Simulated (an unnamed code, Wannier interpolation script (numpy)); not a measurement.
# Strain and the Hall conductivities of LaTe, part 2 of 2

How sensitive is the Hall response of LaTe to the lattice?

unnamed code; PBE, plane waves, spinors with spin–orbit coupling; Wannier interpolation.

So far. Step 7 (Berry-phase sums): On the meshes from coarse to fine the spin Hall component z:xy at 100 K reads -78, -76 and -77 (hbar/e) S/cm. The last step changes it by under 1 %, so at the Fermi energy the sum has settled for this model. Step 8 (Self-consistent run, the unnamed code): The run, held to time reversal, converged; its Fermi energy lies at 12.44 eV on this program's zero.

**9. The Wannier set**

Level of this step: PBE plane-wave DFT on spinors with spin-orbit coupling, PAW potentials; Wannier functions (unnamed code).

The Wannier step is made anew for this run.

Trial orbitals: La 6s, La 5d, La 4f, Te 5s and Te 5p (34 spinor functions). The windows are counted from the Fermi energy of the run before: outer to 11.8 eV above it, frozen to 1.9 eV.

File input.yaml:

```yaml
crystal:
  lattice:
    - [0.0, 3.1523081, 3.1523081]
    - [3.1523081, 0.0, 3.1523081]
    - [3.1523081, 3.1523081, 0.0]
  atoms:
    - { symbol: La, position: [0.0, 0.0, 0.0] }
    - { symbol: Te, position: [0.5, 0.5, 0.5] }
kpoints:
  mp_grid: { grid: [6, 6, 6] }
scf:
  occupations: { method: fermi_dirac, width: 0.05 }
  n_extra_bands: 27
  max_iter: 120
hamiltonian:
  xc: pbe
magnetization:
  noncollinear: true
  spin_orbit: true
checkpoint:
  read: ck
output:
  wannier:
    kmesh: [4, 4, 4]
    projections:
      - { species: La, l: s, shell: 6 }
      - { species: La, l: d, shell: 5 }
      - { species: La, l: f, shell: 4 }
      - { species: Te, l: s, shell: 5 }
      - { species: Te, l: p, shell: 5 }
    seedname: w
    disentanglement: { window: [-0.21, 24.28], frozen_window: [-0.21, 14.3] }
```

The run is started by

```console
$ dft run input.yaml --threads 2 --pin off --max-ram 5120MiB --backend cpu --events-out ev --progress --plain --runs-dir out
```

Numbers of over 12 decimals in the logs are rounded to 6 here.

Output:

```text
[...]
Crystal: 2 atoms, lattice volume = 62.649 Å³
Basis set: ecut = 420 eV, 1243 PW (Γ)
Bands: 54, of which v1, the nominal top of the filled ones, is band 27 counted from 1 (26 counted from 0)
Symmetry: 48 space group operations + 48 with time reversal
[...]
k-points: 16 of 216
Projection manifold: j_resolved (fully-relativistic pseudo-atomic orbitals)
[...]
k-point 0: bands = [... 23 lower, 10.3680, 10.3680, 10.3680, 12.3063, 12.3063, 12.3063, 12.3063, 12.4006, ... 23 higher]
  k-point 1: bands = [... 23 lower, 9.4368, 9.6760, 9.6760, 12.4064, 12.4064, 12.6674, 12.6674, 12.7073, ... 23 higher]
  k-point 2: bands = [... 23 lower, 8.5042, 8.8391, 8.8391, 12.7916, 12.7916, 13.3682, 13.3682, 13.3944, ... 23 higher]
  k-point 15: bands = [... 23 lower, 8.8451, 9.1569, 9.1569, 11.9753, 11.9753, 13.4789, 13.4789, 13.7305, ... 23 higher]
[key lines of the parts left out:]
SCF converged after 2 iterations
Magnetization: |M| = 0.0000 μB,  M = (+0.0000, +0.0000, +0.0000) μB
Free energy (F): -13241.185595 eV
Fermi energy:    12.443588 eV
```

Run time: 20 s. Hardware: 2 threads of Arm Neoverse V1, shared host; peak memory 0.68 GiB.

The run wrote the overlaps, projections and energies for the next step.

**10. Berry-phase sums**

The script again builds its own model from the overlaps and sums it.

File berry.in:

```
seed = w
model = projections
fermi_energy = 12.44354
temperature = 100
threads = 2
electrons = 9
meshes = 20 20 20  48 48 48  68 68 68
reduce_mesh = true
outer_window = -0.21 23.14
frozen_window = -0.21 14.55
subspace_iterations = 15
spread_steps = 150
start = atomic
broadening = 0.2
bands_file = bands.tsv
path = 0 0 0  0.5 0 0.5  0.625 0.25 0.625  0.375 0.375 0.75  0 0 0  0.5 0.5 0.5
check_window = 1.5
```

The run is started by

```console
$ python berry.py berry.in
```

Output:

```text
Wannier interpolation of Berry-phase quantities

 bands 66, functions 34, k-points 64 (4 4 4), neighbours 8
 states in the outer window: 36 to 46; frozen: 22 to 28
 subspace: Omega_I = 50.3733 A^2 after 15 iterations; least singular value of the projections 6.43e-08; spread descent 150 steps; share on the trial orbitals 0.9722
 total spread 76.0246 A^2
   n      centre (A)                     spread (A^2)
   1    0.0121   -0.0288    0.7731     8.4698
   2   -0.0121    0.0293   -0.7725     8.4704
   3    0.0000   -0.0001    0.0037     2.4773
   4    0.0000    0.0001   -0.0037     2.4773
   5   -0.0008   -0.0001    0.0296     3.0648
   6    0.0008    0.0001   -0.0296     3.0648
[...]
sums are averaged over 96 operations of the point group (48 with time reversal)
 Fermi level of the model for 9 electrons at 100 K: 12.3586 eV (-85 meV from the typed one)

 bands on the path within 1.5 eV of the Fermi level: miss against the run's own, r.m.s. 38.4 meV, largest 227 meV (1182 levels)
 model ready after 18 s

 anomalous Hall conductivity at the Fermi level (S/cm)
   mesh            T = 0: yz          zx          xy    |  T: yz          zx          xy       seconds   points summed
   20   20   20          0.0         0.0         0.0  |         0.0         0.0         0.0       9.9      8000
   48   48   48          0.0         0.0         0.0  |         0.0         0.0         0.0       5.8      4608
   68   68   68          0.0         0.0         0.0  |         0.0         0.0         0.0      13.0     10560
 mesh 20 20 20: spin Hall z:xy x:yz y:zx     -67.3     -67.3     -67.3; orbital     379.6     379.6     379.6; Nernst   0.000   0.000   0.000
 mesh 48 48 48: spin Hall z:xy x:yz y:zx     -63.5     -63.5     -63.5; orbital     419.4     419.4     419.4; Nernst   0.000   0.000   0.000
 mesh 68 68 68: spin Hall z:xy x:yz y:zx     -62.6     -62.6     -62.6; orbital     426.1     426.1     426.1; Nernst   0.000   0.000   0.000
 largest part removed by the averaging on the shifted mesh 20 20 20 (noise of model and mesh): ahc 0, shc 19, ohc 121

 at the Fermi level, T = 100 K: states below 9.002, density of states 1.266 /eV a cell
[...]
plasma energies xx yy zz (eV):    5.403    5.403    5.403
[...]
spin Hall conductivity ((hbar/e) S/cm); rows current, columns field
   x         0.0        0.0        0.0
             0.0        0.0      -62.6
             0.0       62.6        0.0
   y         0.0        0.0       62.6
             0.0        0.0        0.0
           -62.6        0.0        0.0
   z         0.0      -62.6        0.0
            62.6        0.0        0.0
             0.0        0.0        0.0
 orbital (atom-centred) Hall conductivity ((hbar/e) S/cm); rows current, columns field
   x         0.0        0.0        0.0
             0.0        0.0      426.1
             0.0     -426.1        0.0
   y         0.0        0.0     -426.1
             0.0        0.0        0.0
           426.1        0.0        0.0
   z         0.0      426.1        0.0
          -426.1        0.0        0.0
             0.0        0.0        0.0
[...]
done after 46 s
```

The job ended after 47 s (2 threads; peak memory 0.34 GiB; 78 s of CPU time).

Counting electrons on the dense mesh moves the Fermi energy by -85 meV from the typed one; the mesh and smearing of the self-consistent run and the miss of the model all enter. All sums of the script use the moved value.

The model follows the run's bands within 1.5 eV of the Fermi energy to 38 meV r.m.s. and 227 meV at worst, inside the 50 and 400 meV that were set as limits.

On the meshes from coarse to fine the spin Hall component z:xy at 100 K reads -67, -64 and -63 (hbar/e) S/cm. The last step changes it by about 1 %, so at the Fermi energy the sum has settled for this model.

**11. Side by side**

| run | spin Hall conductivity ((hbar/e) S/cm) | miss along the path near the Fermi energy, r.m.s. (eV) | core-minutes |
| --- | --- | --- | --- |
| unstrained | -66 | 0.0291 | 3.3 |
| volume strain +0.030 | -77 | 0.0270 | 3.1 |
| volume strain -0.060 | -63 | 0.0384 | 3.0 |

The runs together, line z:xy. The spin Hall conductivity, z:xy by shift of the Fermi energy, zero at the neutral filling; values in (hbar/e) S/cm:

| shift of the Fermi energy (eV) | unstrained | volume strain +0.030 | volume strain -0.060 |
| --- | --- | --- | --- |
| -1.4 | 7.50 | -2.00 | 0.100 |
| -1.2 | -3.10 | -11.9 | -4.80 |
| -1.0 | -8.9 | -17.6 | -6.2 |
| -0.8 | -12.3 | -21.4 | -6 |
| -0.6 | -15.3 | -25.4 | -6.3 |
| -0.4 | -19.7 | -30.7 | -8.9 |
| -0.2 | -27.5 | -40.1 | -16.5 |
| 0.0 | -66.2 | -76.6 | -62.6 |
| 0.2 | -86.6 | -109 | -49.2 |
| 0.4 | -119 | -144 | -58.4 |
| 0.6 | -211 | -296 | -139 |
| 0.8 | -396 | -455 | -227 |
| 1.0 | -523 | -767 | -365 |
| 1.2 | -1151 | -1350 | -573 |
| 1.4 | -1048 | 438 | -1102 |

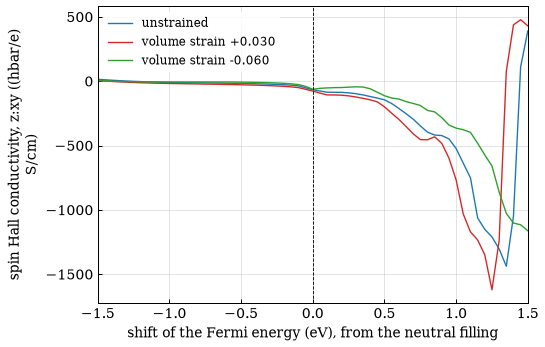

Spin Hall conductivity, z:xy, plotted against shift of the Fermi energy.

The three components z:xy, x:yz and y:zx, in (ħ/e) S/cm:

| run | z:xy | x:yz | y:zx |
| --- | --- | --- | --- |
| unstrained | -66 | -66 | -66 |
| volume strain +0.030 | -77 | -77 | -77 |
| volume strain -0.060 | -63 | -63 | -63 |

**12. Results**

- spin Hall conductivity z:xy, unstrained: -66 (hbar/e) S/cm, in doubt
- spin Hall conductivity z:xy, volume strain +0.030: -77 (hbar/e) S/cm, in doubt
- spin Hall conductivity z:xy, volume strain -0.060: -63 (hbar/e) S/cm, in doubt

**Reading.** The three components, equal by symmetry, span -77 to -63 (ħ/e) S/cm over the 3 runs whose values stand. Atoms moved with the cell and were not relaxed. In doubt for unstrained: the spin Hall value (a trial orbital is missing at some k-point). In doubt for volume strain +0.030: the spin Hall value (a trial orbital is missing at some k-point). In doubt for volume strain -0.060: the spin Hall value (a trial orbital is missing at some k-point). Only the intrinsic part is computed; wherever there are carriers, scattering adds side-jump and skew parts of either sign.

[Logs and program files are shortened in this print: banners, set-up blocks, solver, clock and traceback lines can be left out without a mark of their own.]

[Logs are printed without paths, hosts, clocks, repeated set-up lines and the standing remarks that a program may print on its own settings, such as how far it seeks lower states.]

[Hosts, paths, dates, database ids (printed as entryN), source tags and the programs' standing remarks are cut or masked in the printed files.]

[Where a cell is said to come from a database of computed structures, the database is the Materials Project.]

[Lattice constants of own cells that a recipe calls measured were typed without a cited source.]
